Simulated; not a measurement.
# V_N-Pt_Ga (0) in a 54-atom cell of GaN (F-43m), part 2 of 2

Aim: the structure, spin and electronic states of V_N-Pt_Ga in GaN (F-43m) with charge 0. The model is a cell of 54 host atoms with 1 site emptied and Pt put on another atom's site.

Plane-wave PAW DFT, r2SCAN; relaxation and single points of a defect supercell.

So far: The structure; Relaxation, r2SCAN.

**2. Relaxation, r2SCAN (continued)**

Level of this step: plane-wave PAW DFT, r2SCAN; relaxation of all atoms of a defect supercell; PAW set soft_1.

Relaxation path:

| step | energy less that of the first step (eV) | largest force component (eV/Å) |
| --- | --- | --- |
| 1 | 0.0000 | 3.0323 |
| 2 | -1.6569 | 1.3935 |
| 3 | -2.4273 | 1.1792 |
| 4 | -2.8199 | 0.8315 |
| 5 | -3.0278 | 0.2175 |
| 6 | -2.8506 | 0.7301 |
| 7 | -3.0576 | 0.1755 |
| 8 | -3.0632 | 0.0933 |
| 9 | -3.0657 | 0.0159 |
| 10 | -3.0657 | 0.0158 |

Relaxation step 6 was tried and not accepted.

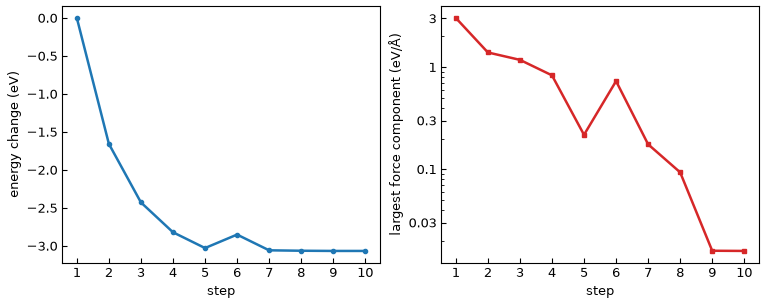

Energy and largest force along the relaxation.

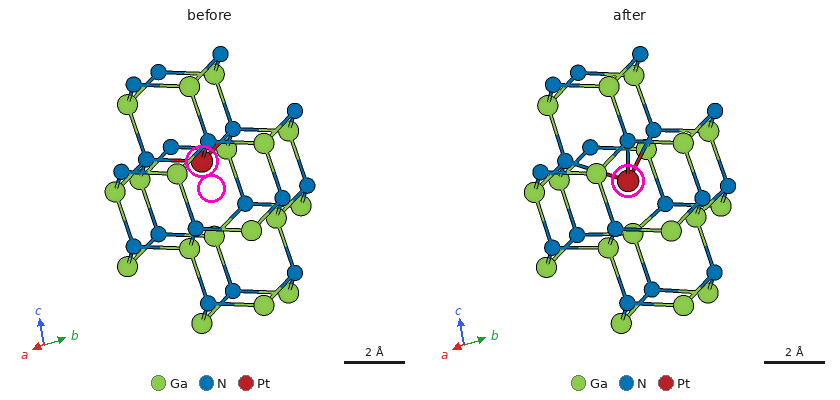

Before and after: the atoms that start within 5 Å of the centre. Pt28, which moves most, is ringed if it is among them. A ring with no atom in it marks the empty centre.

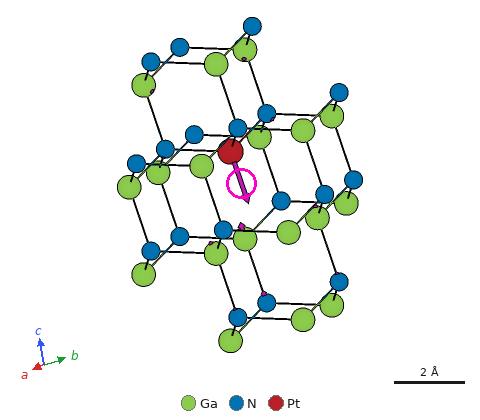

Displacements in the relaxation from the typed sites near the centre, exaggerated, the mean shift taken out; the longest in the cell stands for 0.68 Å. A ring marks the centre wherever it is empty.

The atoms that moved most (Å, from the sites as typed, ahead of the random displacement, the mean shift of all atoms taken out):

```csv
atom,dx,dy,dz,length
Pt28,-0.386,-0.388,0.397,0.676
Ga27,0.085,0.086,-0.043,0.128
N26,0.055,0.055,-0.038,0.086
Ga44,0.029,0.042,-0.036,0.062
Ga32,0.043,0.028,-0.035,0.062
N31,0.029,0.027,-0.022,0.045
N43,0.027,0.029,-0.022,0.045
Ga19,0.003,-0.025,0.035,0.043
```

The largest force component ends at 0.0158 eV/Å, within the tolerance of 0.02 eV/Å. The energy fell by 3.07 eV, counted from the randomly displaced start.

The atoms nearest to the centre after the run:

```csv
atom,distance (Å)
Pt28,0.306
Ga27,2.332
Ga44,2.414
Ga32,2.418
N24,2.443
N12,2.446
N29,2.502
Ga23,3.326
Ga11,3.328
Ga40,3.328
Ga46,3.330
Ga34,3.332
Ga17,3.333
N45,3.337
N33,3.340
N39,3.348
```

**3. Single point**

This run also reports how far each state near the gap is spread.

Contents of q0.point/input.yaml:

```yaml
crystal:
  checkpoint: "../q0.relax.run"
  host: checkpoint
basis:
  ecutwfc: 500
  xc_grid: 2
hamiltonian:
  xc: r2scan
  pseudopotentials: { kind: paw, paw: { folder: soft_1 } }
kpoints:
  mp_grid: { grid: [2, 2, 2], shift: [0.5, 0.5, 0.5] }
scf:
  occupations: { method: fixed }
  max_iter: 80
output:
  forces: true
  eigenvalues: true
  charged_corrections:
    epsilon: 6.0
    static_epsilon: 10.56
    defect_position: [0.375, 0.375, 0.541667]
  eigenstates: { localisation: true }
  populations: true
  band_densities: [{ bands: [v1, v1] }, { bands: [c1, c1] }]
  write_density: true
  write_potential: true
  volumetric_format: npy
  elf: true
checkpoint:
  read: "../q0.relax.run"
  write: "../q0.point.run"
  compress: false
  write_wavefunctions: false
  write_every: 100000
```

Command:

```console
$ dft run input.yaml --threads 4 --pin off --max-ram 15073MiB --backend cpu --events-out ev --progress --plain --runs-dir out
```

Numbers of over 12 decimals in the logs are rounded to 6 here.

What it wrote:

```text
[...]
crystal.checkpoint: the structure is that of <dir>, a `relax` run, at its step 10: its result, under r2scan at a charge of 0 e; 53 atoms read, 0 with a starting moment; crystal.structure_sha256 for this input is
[...]
Crystal: 53 atoms, lattice volume = 614.353 Å³
Basis set: ecut = 500 eV, 15593 PW (Γ), exchange–correlation on 144×144×144 points (8 copies of the dense FFT grid, shifted against one another)
Bands: 296, of which v1, the nominal top of the filled ones, is band 243 counted from 1 (242 counted from 0)
Symmetry: 1 space group operations
[...]
k-points: 4 of 8 (time reversal used)
[...]
SCF iter   1: F=—  HF=-121119.372656 eV  |F-HF|=—  |Δ(HF+E_count)|=         —  Δρ=1.05e-6  dr2=8.23e-9  dr2_τ=5.85e-10  ethr=5.36e-12  ⟨swp⟩=3.0  Hψ=2929  notcnv=0
[...]
SCF iter   2: F=-121119.372656 eV  HF=-121119.372656 eV  |F-HF|=6.94e-9  |Δ(HF+E_count)|=   1.46e-9  Δρ=1.18e-6  dr2=1.10e-8  dr2_τ=9.34e-10  ethr=1.69e-12  ⟨swp⟩=6.0  Hψ=5388  notcnv=0
SCF 1 converged in 2 iterations: F = -121119.372656 eV  dr2 = 1.10e-8
[...]
SCF converged after 2 iterations
Free energy (F): -121119.372656 eV
[...]
Internal energy: -121119.372656 eV  (E = F + TS)
E sigma→0 (E₀):  -121119.372656 eV
Fermi energy:    10.015067 eV
[...]
--- Forces (eV/Å), atoms counted from 1 ---
  atom   1  Ga    -0.00223164     0.00001436    -0.00900347
  atom   2  N      0.00199202     0.00310980    -0.00211391
  [... 8 atoms left out ...]
  atom  11  Ga     0.00389485     0.00018822     0.00687572
  atom  12  N      0.00686287    -0.00417883     0.00286874
  [... 10 atoms left out ...]
  atom  23  Ga     0.00408147     0.00634619     0.01223580
  atom  24  N     -0.00762134     0.00359485     0.00047268
  [... 2 atoms left out ...]
  atom  27  Ga     0.00619972     0.00491905    -0.00158264
  atom  28  Pt    -0.00673325     0.00297668     0.00172919
  atom  29  N     -0.00396641    -0.00814902    -0.00273570
  [... 2 atoms left out ...]
  atom  32  Ga    -0.00181867    -0.00369414    -0.00122576
  [... 7 atoms left out ...]
  atom  40  Ga    -0.00166374    -0.00814221    -0.00136855
  [... 3 atoms left out ...]
  atom  44  Ga    -0.00893965     0.00012320    -0.00108855
  [... 9 atoms left out ...]
  max |Σ_I F_I| component: 2.46e-3 eV/Å
--- Band table (eV) ---
[...]
[... further k-points left out ...]
--- Löwdin populations: 53 sites ---
  site symbol       q [e]
     0     Ga     12.1616
     1      N      5.8058
  [... 8 atoms left out ...]
    10     Ga     12.1760
    11      N      5.7369
  [... 10 atoms left out ...]
    22     Ga     12.1760
    23      N      5.7370
  [... 2 atoms left out ...]
    26     Ga     12.4628
    27     Pt     17.3031
    28      N      5.7922
  [... 2 atoms left out ...]
    31     Ga     12.4079
  [... 7 atoms left out ...]
    39     Ga     12.1792
  [... 3 atoms left out ...]
    43     Ga     12.4080
  [... 9 atoms left out ...]
  spilling = 0.001795 (of n_electrons = 486.000000)
--- Band densities, each state counted as filled ---
  window                                       electrons  max residual (eV)  cut levels
  bands: [v1, v1]                               2.000000            7.5e-10           0
  bands: [c1, c1]                               2.000000             2.2e-5           0
```

Run time: 55 s. Hardware: 4 threads of Arm Neoverse V2, shared host; peak memory 4.3 GiB; 3.6 min of CPU time.

States next to the filling edge at the first k-point, on the run's own zero (eigenstates.tsv). The participation number counts the atoms that a state is spread over, of 53; bands count from 0.

```csv
spin,band,energy (eV),occupation,participation,largest share on,share
both,237,9.015,2.00,25.8,Pt28,0.10
both,238,9.017,2.00,32.8,N29,0.07
both,239,9.335,2.00,16.7,Pt28,0.19
both,240,9.437,2.00,30.4,N29,0.06
both,241,9.482,2.00,27.9,Pt28,0.11
both,242,9.914,2.00,7.0,Pt28,0.27
both,243,10.009,0.00,7.8,Pt28,0.26
both,244,12.629,0.00,51.7,Pt28,0.03
both,245,13.743,0.00,22.5,Pt28,0.12
both,246,14.011,0.00,19.1,Pt28,0.12
both,247,14.131,0.00,32.9,Pt28,0.07
```

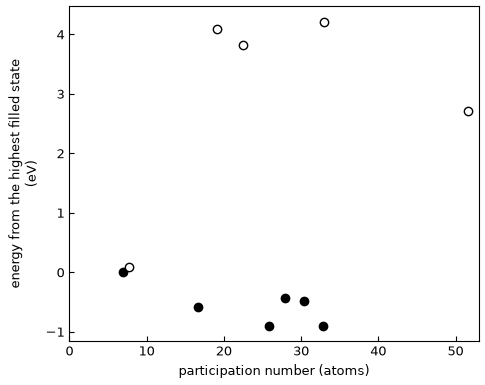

States next to the filling edge at the first k-point: energy against spread. Filled marks are occupied, open marks empty.

Valence electrons by atom (Löwdin), nearest atoms first, with the excess over far atoms of the same element, which can also hold differences between inequivalent host sites (the log counts sites from 0):

```
atom  distance from the centre (Å)  electrons  excess
Pt28                          0.31     17.303       -
Ga27                          2.33     12.463   0.297
Ga44                          2.41     12.408   0.242
Ga32                          2.42     12.408   0.242
 N24                          2.44      5.737  -0.067
 N12                          2.45      5.737  -0.068
 N29                          2.50      5.792  -0.012
Ga23                          3.33     12.176   0.010
```

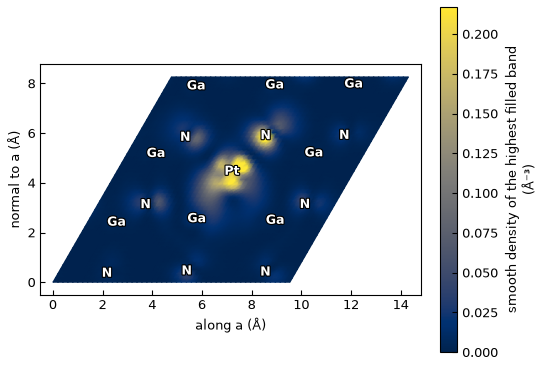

Smooth density of the highest filled band in the ac plane at fractional y = 0.375, through the centre, with atoms of Ga and N and Pt within 0.45 Å of it.

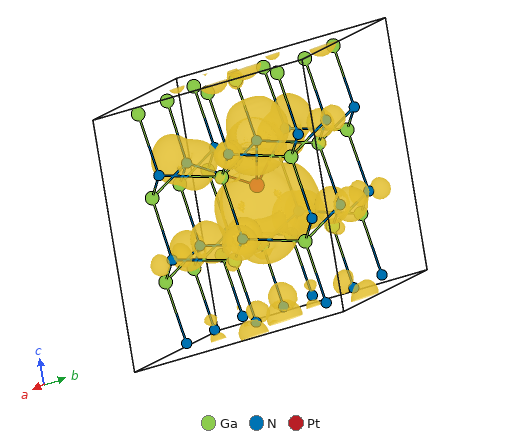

Surface of smooth density of the highest filled band = 0.011 Å⁻³, which holds about 70 % of the integral of its size.

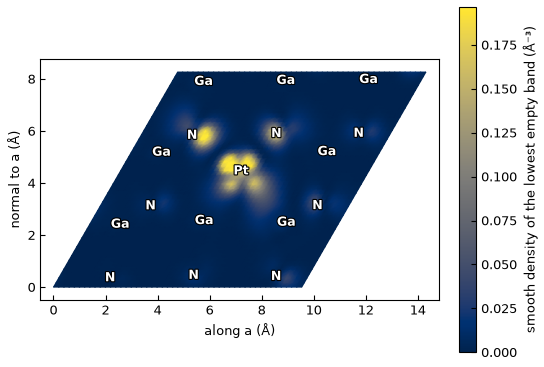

Smooth density of the lowest empty band in the ac plane at fractional y = 0.375, through the centre, with atoms of Ga and N and Pt within 0.45 Å of it.

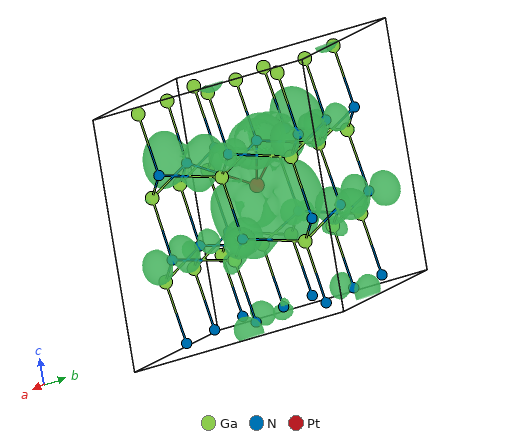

Surface of smooth density of the lowest empty band = 0.012 Å⁻³, which holds about 70 % of the integral of its size.

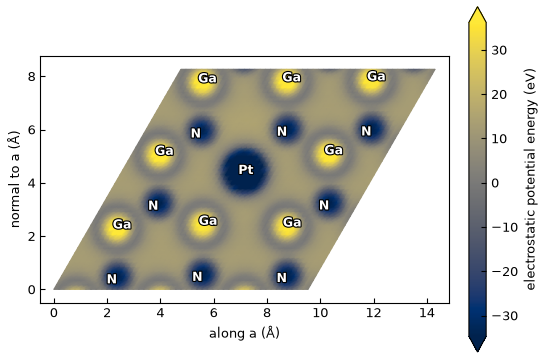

Electrostatic potential energy in the ac plane at fractional y = 0.375, through the centre, with atoms of Ga and N and Pt within 0.45 Å of it. With pseudopotentials it is smooth inside the atoms' cores, unlike the true potential.

From the caveats of place-levels on the r2SCAN run of this state at a 2×2×2 shifted mesh, each cut to its opening words:

- charge 0: its displacements don't fall off away from the defect: farther atoms stand 0.017 Å off the host's places
- charge 0: filled levels lie above empty ones at the fixed electron count

**4. Summary of results**

- charge: 0
- total moment: none, the run has no spin polarisation
- energy over the lowest state of this charge, uncorrected: 0.23 eV
- energy gained in the first finished relaxation of this state as set up: 3.07 eV, from the randomly displaced start
- largest displacement from the ideal sites: 0.68 Å
- atoms nearest to the centre: Pt 0.31, Ga 2.33, Ga 2.41, Ga 2.42, N 2.44, N 2.45, N 2.50 Å
- states at the filling edge: highest filled above lowest empty

At charge 0 the cell relaxes by 3.07 eV from its start (a figure that depends in part on that start) in its first finished relaxation; after the last one (r2SCAN) atoms stand up to 0.68 Å from the ideal sites. place-levels (r2SCAN) holds charge 0 at 2 μB (lowest) and 0 μB (0.23 eV over the lowest), and puts (+1/0) at 0.19 eV and (0/−1) at 0.81 eV above the valence top, with a gap of 2.17 eV. Another run of this charge, with another spin or start, lies 0.23 eV lower under r2SCAN at a 2×2×2 shifted mesh, so this is not the ground state. The energy fell by 3.066 eV from the randomly displaced start; against the sites as typed, Pt28 ends farthest off, by 0.68 Å, once the mean shift is taken out. Under r2SCAN at a 2×2×2 shifted mesh, the highest filled level lies above the lowest empty one, over k-points or spin channels, which fixed occupations don't describe. Keep in mind: r2SCAN makes the gap too small and tends to spread out bound carriers; spin–orbit coupling, which can matter with heavy atoms, is left out.

[Logs are printed without paths, hosts, clocks, repeated set-up lines and the standing remarks that a program may print on its own settings, such as how far it seeks lower states.]

[Hosts, paths, dates, database ids (printed as entryN), source tags and the programs' standing remarks are cut or masked in the printed files.]

[A defect's name tells the site on which it was built; relaxed atoms can leave that site.]

[For some hosts the program warned that the k-mesh of the response run may be too coarse for force constants and the static dielectric constant; such warnings are not shown here.]
